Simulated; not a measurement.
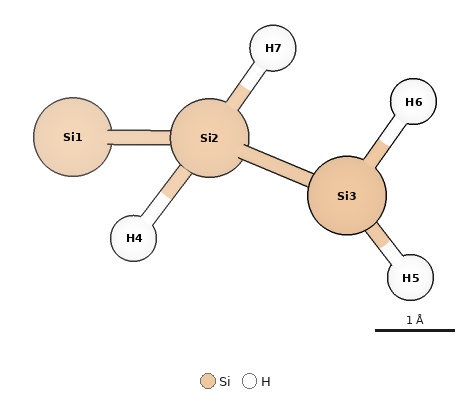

**Figure 1.** The structure as given in the input (ball-and-stick view, seen at a tilt; atoms are numbered from 1 in the order of the input). Bond lengths as drawn: H–Si 1.42 to 1.64 Å and Si–Si 2.11 to 2.34 Å.

# Geometry relaxation of Si₃H₄ (part 1 of 2)

- system: Si₃H₄
- method: RKS PBE-D4/def2-SVP

Figures and captions count atoms from 1; the log counts them from 0 in places.

**The program's output**
```
Functional definition: PBE
  name "PBE"
  cite "Perdew, Burke & Ernzerhof, Phys. Rev. Lett. 77, 3865 (1996) doi:10.1103/PhysRevLett.77.3865"
  parent pbe
  parameter kappa = 0.804
  parameter beta = 0.06672455060314922
  exchange = pbe_x(kappa = kappa, mu = beta*pi^2/3)
  correlation = pbe_c(beta = beta)
820 factors; their error is unknown
mean field evaluation 1: about -23669.7210 eV, gradient 2.6e1 eV
mean field evaluation 2: about -23654.3396 eV, gradient 5.7e1 eV
mean field evaluation 4: about -23668.6226 eV, gradient 2.7e1 eV
mean field evaluation 8: about -23673.0952 eV, gradient 1.5e-1 eV
mean field evaluation 16: about -23673.0094 eV, gradient 1.2e-3 eV
mean field -23673.00944201 eV, -869.9670508519 hartree, gradient 1.7e-5 eV, S^2 0.000000; 2 other end points of the search recorded, 0 dependent functions left out
the calculation of the forces begins
reference -23673.00947606 eV, -869.9670521031 hartree; 23, 23 occupied and 51, 51 virtual orbitals, 820 factors
relax step   1: F+E_penalty+E_count = -23673.19521872 eV  Δ(F+E_penalty+E_count) = +0.000e0 eV  max|allowed force component| = 1.996e0 eV/Å  Δτ_max = 0.0000 Å  (67 SCF iters, accepted)
these checks for a lower state are left out or cut short: starts, cluster_reference, orbital_swaps, neighbouring_geometries, increment
820 factors; their error is unknown
mean field evaluation 32: about -23673.9952 eV, gradient 4.2e-1 eV
mean field -23673.91240038 eV, -870.0002339597 hartree, gradient 1.6e-5 eV, S^2 0.000000; 0 other end points of the search recorded, 0 dependent functions left out
[... from here on the field's lines of each further geometry are left out, up to the last ...]
relax step   2: F+E_penalty+E_count = -23674.09998314 eV  Δ(F+E_penalty+E_count) = -9.048e-1 eV  max|allowed force component| = 1.284e0 eV/Å  Δτ_max = 0.1946 Å  (35 SCF iters, accepted)
relax step   3: F+E_penalty+E_count = -23674.57377255 eV  Δ(F+E_penalty+E_count) = -4.738e-1 eV  max|allowed force component| = 1.046e0 eV/Å  Δτ_max = 0.1949 Å  (35 SCF iters, accepted)
relax step   4: F+E_penalty+E_count = -23674.88596528 eV  Δ(F+E_penalty+E_count) = -3.122e-1 eV  max|allowed force component| = 6.501e-1 eV/Å  Δτ_max = 0.1930 Å  (36 SCF iters, accepted)
relax step   5: F+E_penalty+E_count = -23675.13000191 eV  Δ(F+E_penalty+E_count) = -2.440e-1 eV  max|allowed force component| = 4.607e-1 eV/Å  Δτ_max = 0.2000 Å  (30 SCF iters, accepted)
relax step   6: F+E_penalty+E_count = -23675.27976282 eV  Δ(F+E_penalty+E_count) = -1.498e-1 eV  max|allowed force component| = 3.981e-1 eV/Å  Δτ_max = 0.1996 Å  (30 SCF iters, accepted)
relax step   7: F+E_penalty+E_count = -23675.36192550 eV  Δ(F+E_penalty+E_count) = -8.216e-2 eV  max|allowed force component| = 2.119e-1 eV/Å  Δτ_max = 0.1997 Å  (29 SCF iters, accepted)
relax step   8: F+E_penalty+E_count = -23675.40226273 eV  Δ(F+E_penalty+E_count) = -4.034e-2 eV  max|allowed force component| = 1.417e-1 eV/Å  Δτ_max = 0.1991 Å  (29 SCF iters, accepted)
relax step   9: F+E_penalty+E_count = -23675.41008536 eV  Δ(F+E_penalty+E_count) = -7.823e-3 eV  max|allowed force component| = 2.009e-1 eV/Å  Δτ_max = 0.1903 Å  (30 SCF iters, accepted)
relax step  10: F+E_penalty+E_count = -23675.42574069 eV  Δ(F+E_penalty+E_count) = -1.566e-2 eV  max|allowed force component| = 2.222e-1 eV/Å  Δτ_max = 0.1041 Å  (30 SCF iters, accepted)
relax step  11: F+E_penalty+E_count = -23675.43793337 eV  Δ(F+E_penalty+E_count) = -1.219e-2 eV  max|allowed force component| = 3.105e-1 eV/Å  Δτ_max = 0.1569 Å  (30 SCF iters, accepted)
relax step  12: F+E_penalty+E_count = -23675.47037509 eV  Δ(F+E_penalty+E_count) = -3.244e-2 eV  max|allowed force component| = 1.442e-1 eV/Å  Δτ_max = 0.1953 Å  (34 SCF iters, accepted)
relax step  13: F+E_penalty+E_count = -23675.49041687 eV  Δ(F+E_penalty+E_count) = -2.004e-2 eV  max|allowed force component| = 6.521e-1 eV/Å  Δτ_max = 0.1973 Å  (34 SCF iters, accepted)
relax step  14: F+E_penalty+E_count = -23675.51989648 eV  Δ(F+E_penalty+E_count) = -2.948e-2 eV  max|allowed force component| = 5.304e-1 eV/Å  Δτ_max = 0.0766 Å  (30 SCF iters, accepted)
relax step  15: F+E_penalty+E_count = -23675.57298115 eV  Δ(F+E_penalty+E_count) = -5.308e-2 eV  max|allowed force component| = 3.043e-1 eV/Å  Δτ_max = 0.1952 Å  (29 SCF iters, accepted)
relax step  16: F+E_penalty+E_count = -23675.60567252 eV  Δ(F+E_penalty+E_count) = -3.269e-2 eV  max|allowed force component| = 2.850e-1 eV/Å  Δτ_max = 0.1941 Å  (28 SCF iters, accepted)
relax step  17: F+E_penalty+E_count = -23675.61933759 eV  Δ(F+E_penalty+E_count) = -1.367e-2 eV  max|allowed force component| = 3.868e-1 eV/Å  Δτ_max = 0.1833 Å  (28 SCF iters, accepted)
relax step  18: F+E_penalty+E_count = -23675.63763681 eV  Δ(F+E_penalty+E_count) = -1.830e-2 eV  max|allowed force component| = 3.010e-1 eV/Å  Δτ_max = 0.1265 Å  (29 SCF iters, accepted)
relax step  19: F+E_penalty+E_count = -23675.66022055 eV  Δ(F+E_penalty+E_count) = -2.258e-2 eV  max|allowed force component| = 2.029e-1 eV/Å  Δτ_max = 0.1918 Å  (28 SCF iters, accepted)
relax step  20: F+E_penalty+E_count = -23675.70345853 eV  Δ(F+E_penalty+E_count) = -4.324e-2 eV  max|allowed force component| = 1.649e-1 eV/Å  Δτ_max = 0.1967 Å  (28 SCF iters, accepted)
relax step  21: F+E_penalty+E_count = -23675.76832060 eV  Δ(F+E_penalty+E_count) = -6.486e-2 eV  max|allowed force component| = 2.441e-1 eV/Å  Δτ_max = 0.1936 Å  (29 SCF iters, accepted)
relax step  22: F+E_penalty+E_count = -23675.80367847 eV  Δ(F+E_penalty+E_count) = -3.536e-2 eV  max|allowed force component| = 3.428e-1 eV/Å  Δτ_max = 0.1949 Å  (30 SCF iters, accepted)
relax step  23: F+E_penalty+E_count = -23675.81454858 eV  Δ(F+E_penalty+E_count) = -1.087e-2 eV  max|allowed force component| = 1.290e-1 eV/Å  Δτ_max = 0.0722 Å  (30 SCF iters, accepted)
relax step  24: F+E_penalty+E_count = -23675.80826057 eV  Δ(F+E_penalty+E_count) = +6.288e-3 eV  max|allowed force component| = 2.042e-1 eV/Å  Δτ_max = 0.0780 Å  (30 SCF iters, rejected (line search))
relax step  25: F+E_penalty+E_count = -23675.82023797 eV  Δ(F+E_penalty+E_count) = -5.689e-3 eV  max|allowed force component| = 9.383e-2 eV/Å  Δτ_max = 0.0380 Å  (30 SCF iters, accepted)
relax step  26: F+E_penalty+E_count = -23675.82191551 eV  Δ(F+E_penalty+E_count) = -1.678e-3 eV  max|allowed force component| = 6.905e-2 eV/Å  Δτ_max = 0.0227 Å  (30 SCF iters, accepted)
relax step  27: F+E_penalty+E_count = -23675.82408962 eV  Δ(F+E_penalty+E_count) = -2.174e-3 eV  max|allowed force component| = 8.062e-2 eV/Å  Δτ_max = 0.0512 Å  (29 SCF iters, accepted)
relax step  28: F+E_penalty+E_count = -23675.76846734 eV  Δ(F+E_penalty+E_count) = +5.562e-2 eV  max|allowed force component| = 8.100e-1 eV/Å  Δτ_max = 0.1592 Å  (30 SCF iters, rejected (line search))
relax step  29: F+E_penalty+E_count = -23675.82652146 eV  Δ(F+E_penalty+E_count) = -2.432e-3 eV  max|allowed force component| = 1.110e-1 eV/Å  Δτ_max = 0.0769 Å  (28 SCF iters, accepted)
relax step  30: F+E_penalty+E_count = -23675.82502497 eV  Δ(F+E_penalty+E_count) = +1.496e-3 eV  max|allowed force component| = 6.267e-2 eV/Å  Δτ_max = 0.0371 Å  (29 SCF iters, rejected (line search))
the calculation of the forces begins
reference -23675.61618272 eV, -870.0628468058 hartree; 23, 23 occupied and 51, 51 virtual orbitals, 820 factors
relax step  31: F+E_penalty+E_count = -23675.82700279 eV  Δ(F+E_penalty+E_count) = -4.813e-4 eV  max|allowed force component| = 1.479e-2 eV/Å  Δτ_max = 0.0076 Å  (30 SCF iters, accepted)
820 factors; their error is unknown
mean field evaluation 256: about -23675.6161 eV, gradient 2.0e-2 eV
```

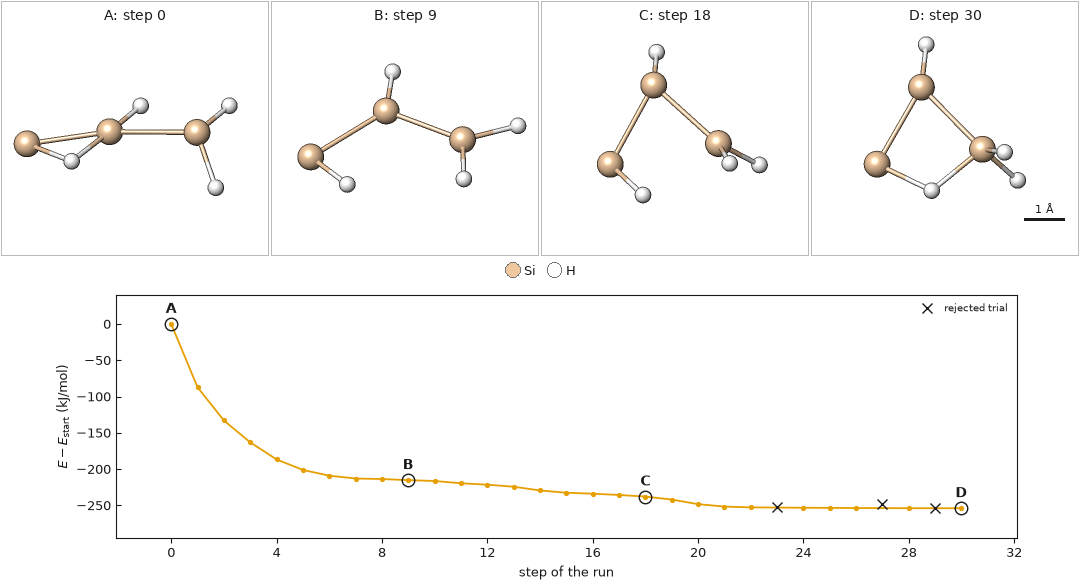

**Figure 2.** Frames of the relaxation (ball-and-stick view, seen at a tilt) above the curves, on which the letters mark them (the first geometry is step 0 here and step 1 in the log).

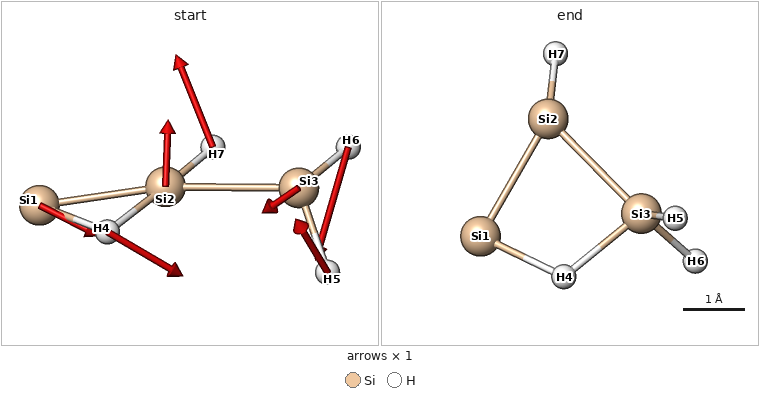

**Figure 3.** Before (left) and after (right) the relaxation, at one scale (ball-and-stick view, seen at a tilt). The red arrows give the displacements, at true length. H6 moves most after the best rigid fit: 1.97 Å. Largest moves by element: H 1.97 Å, Si 1.14 Å. Distances before and after: Si3–H4 3.259 → 1.686 Å, Si2–H4 1.638 → 2.755 Å, Si1–Si2 2.109 → 2.238 Å, Si2–Si3 2.338 → 2.253 Å. New bonds form: Si3–H4 (3.26 → 1.69 Å). Bonds break: Si2–H4 (1.64 → 2.75 Å). Among the angles that change: Si1–Si2–Si3 161.8° → 74.8°, Si3–Si2–H7 73.7° → 126.9°, Si2–Si1–H4 49.4° → 86.7°. Over 30 geometry steps the energy falls by 253.9 kJ/mol. Largest force component: 2 eV/Å at the start, 0.015 eV/Å at the end. The line search rejected the trial steps at points 23, 27, 29 (counted from 0) and went back. (Atoms are counted from 1 in the order of the input.)

```
mean field -23675.61614959 eV, -870.0628455884 hartree, gradient 1.6e-5 eV, S^2 0.000000; 1 other end points of the search recorded, 0 dependent functions left out
the calculation of the forces begins
reference -23675.61618272 eV, -870.0628468058 hartree; 23, 23 occupied and 51, 51 virtual orbitals, 820 factors
Total energy: -23675.82703592 eV, -870.0705955180 hartree
Atom 0 at    -2.037876    -0.721237    -0.825308 Å, force    -0.002263    -0.007388    -0.012704 eV/Å
Atom 1 at    -1.335838    -0.138982     1.218561 Å, force    -0.008333    -0.000597     0.012526 eV/Å
Atom 2 at     0.336785     0.450146    -0.171917 Å, force     0.014789     0.005730    -0.004071 eV/Å
Atom 3 at    -0.385757    -0.531497    -1.337407 Å, force    -0.004656    -0.002630    -0.002883 eV/Å
Atom 4 at     1.624263    -0.330726    -0.175491 Å, force     0.001352    -0.000182    -0.002085 eV/Å
Atom 5 at     0.559219     1.767110    -0.870761 Å, force     0.000203     0.000982     0.001988 eV/Å
Atom 6 at    -1.956133     0.706046     2.288399 Å, force    -0.001093     0.004085     0.007229 eV/Å
Dipole moment:     0.085860     0.142256     0.058924 e Å
```

**Trajectory as extended XYZ (Å, eV, eV/Å), 31 frames, from step=1 to step=31**
```
7
Properties=species:S:1:pos:R:3:forces:R:3 step=1 energy=-23673.19522
Si   -2.8103   -1.5108   -0.3053   -0.6630  -0.9475  -0.8876
Si   -1.1883   -0.2399    0.1446    1.1330   0.8658  -0.4235
Si    0.9610    0.6776    0.2138   -1.3334  -0.7487  -0.6792
H    -1.1577   -1.5898   -0.7822   -0.0393  -1.5984  -0.0244
H     1.4162    1.0411   -1.1520    0.6522   0.2945  -0.3846
H     0.8616    1.8995    1.0530    0.2600   0.2796   0.4032
H    -1.2778    0.9232    0.9543   -0.0095   1.8546   1.9962
7
Properties=species:S:1:pos:R:3:forces:R:3 step=2 energy=-23674.09998
Si   -2.8346   -1.5506   -0.4418    0.6022  -0.3496  -0.4548
Si   -1.2597   -0.1602    0.1444    0.3326   1.2842   0.2438
Si    0.8572    0.6969    0.0838   -0.4204   0.1413  -0.5224
H    -1.1423   -1.7235   -0.6604   -0.5668  -1.0728  -0.1393
H     1.5695    1.1073   -1.2006    0.1120  -0.1197   0.1665
H     0.9132    1.8645    1.0579    0.1528  -0.2171  -0.0597
H    -1.2986    0.9665    1.1429   -0.2123   0.3337   0.7660
7
Properties=species:S:1:pos:R:3:forces:R:3 step=3 energy=-23674.57377
Si   -2.7620   -1.5754   -0.5336    0.5701  -0.1029  -0.1109
Si   -1.3031   -0.0343    0.1560   -0.0226   1.0458   0.7175
Si    0.7977    0.7287   -0.0079    0.1726   0.4954  -0.1184
H    -1.1613   -1.8440   -0.6218   -0.4040  -0.6193  -0.3265
H     1.6466    1.0971   -1.2304   -0.1612  -0.2698   0.2407
H     0.9633    1.8308    1.0450    0.0945  -0.2678  -0.2975
H    -1.3765    0.9980    1.3187   -0.2494  -0.2813  -0.1050
7
Properties=species:S:1:pos:R:3:forces:R:3 step=4 energy=-23674.88597
Si   -2.6690   -1.5807   -0.5837    0.1809   0.1504   0.1435
Si   -1.3334    0.0870    0.2349   -0.0270   0.5493   0.6501
Si    0.7670    0.7763   -0.0444    0.1677   0.4487   0.1122
H    -1.1759   -1.9945   -0.7052   -0.0067  -0.3518  -0.4025
H     1.6730    1.0314   -1.2477   -0.2351  -0.3036   0.2077
H     1.0431    1.8404    1.0117    0.0895  -0.1002  -0.2759
H    -1.5002    1.0409    1.4606   -0.1694  -0.3929  -0.4352
7
Properties=species:S:1:pos:R:3:forces:R:3 step=5 energy=-23675.13000
Si   -2.5944   -1.5639   -0.5656    0.1087  -0.0384   0.0417
Si   -1.3343    0.1031    0.3586    0.0759   0.3816   0.4607
Si    0.7293    0.8224   -0.0078    0.1541   0.3537   0.0400
H    -1.1462   -2.0107   -0.9023   -0.0743  -0.1303  -0.2920
H     1.6447    0.8549   -1.2180   -0.1851  -0.2713   0.1451
H     1.1319    1.9485    0.9238    0.0207  -0.0509  -0.1452
H    -1.6262    1.0467    1.5372   -0.1001  -0.2443  -0.2504
7
Properties=species:S:1:pos:R:3:forces:R:3 step=6 energy=-23675.27976
Si   -2.5231   -1.5627   -0.5420    0.1732  -0.0601  -0.0058
Si   -1.3179    0.1169    0.4765    0.1056   0.0885   0.1131
Si    0.6974    0.8927    0.0198    0.3049   0.1573  -0.1906
H    -1.1405   -2.0278   -1.1011   -0.1624   0.1180  -0.0545
H     1.6180    0.6734   -1.1856   -0.3282  -0.0988   0.3982
H     1.1968    2.0506    0.8606    0.0067  -0.0594  -0.1750
H    -1.7261    1.0577    1.5978   -0.0997  -0.1455  -0.0854
7
Properties=species:S:1:pos:R:3:forces:R:3 step=7 energy=-23675.36193
Si   -2.4661   -1.5533   -0.5253    0.1015  -0.0157  -0.0298
Si   -1.2921    0.1149    0.5532   -0.0972  -0.0680   0.1024
Si    0.6877    0.9066    0.0332    0.2119   0.1959  -0.0658
H    -1.1291   -1.9184   -1.2304   -0.0538   0.0774   0.0025
H     1.6095    0.4954   -1.0955   -0.1940  -0.0522   0.1714
H     1.1979    2.1528    0.7217    0.0402  -0.0764  -0.1004
H    -1.8031    1.0029    1.6692   -0.0086  -0.0611  -0.0803
7
Properties=species:S:1:pos:R:3:forces:R:3 step=8 energy=-23675.40226
Si   -2.3920   -1.5642   -0.5219    0.0402  -0.0122  -0.0358
Si   -1.2944    0.1011    0.6280    0.0705   0.0471   0.0179
Si    0.6432    0.9581    0.0060   -0.1045  -0.1417   0.1184
H    -1.0667   -1.7594   -1.2988    0.0241   0.0123  -0.0289
H     1.5411    0.3252   -1.0182   -0.0646   0.0100  -0.0210
H     1.2669    2.1831    0.6164    0.0342   0.0430  -0.0490
H    -1.8935    0.9569    1.7146    0.0001   0.0415  -0.0017
7
Properties=species:S:1:pos:R:3:forces:R:3 step=9 energy=-23675.41008
Si   -2.2817   -1.5639   -0.5462    0.0483   0.0604  -0.0942
Si   -1.3083    0.0970    0.7347   -0.0228   0.0207  -0.0358
Si    0.6107    0.9231    0.0524    0.1592   0.0556  -0.1364
H    -0.9677   -1.6259   -1.3856   -0.0403   0.0224   0.2009
H     1.4168    0.1830   -0.9948   -0.1148   0.1294   0.1580
H     1.3000    2.2016    0.4990   -0.0655  -0.1815  -0.0685
H    -1.9651    0.9860    1.7665    0.0358  -0.1069  -0.0239
```

Run time: the run behind this (7 atoms in its input) took 35 s of wall time on 2 threads of Arm Neoverse V1. Command: `dft run in.yaml --threads 2 --pin off --events-out ev --progress --plain --max-ram 4352MiB`. The host was shared, so the time is rough. The program was a development build.
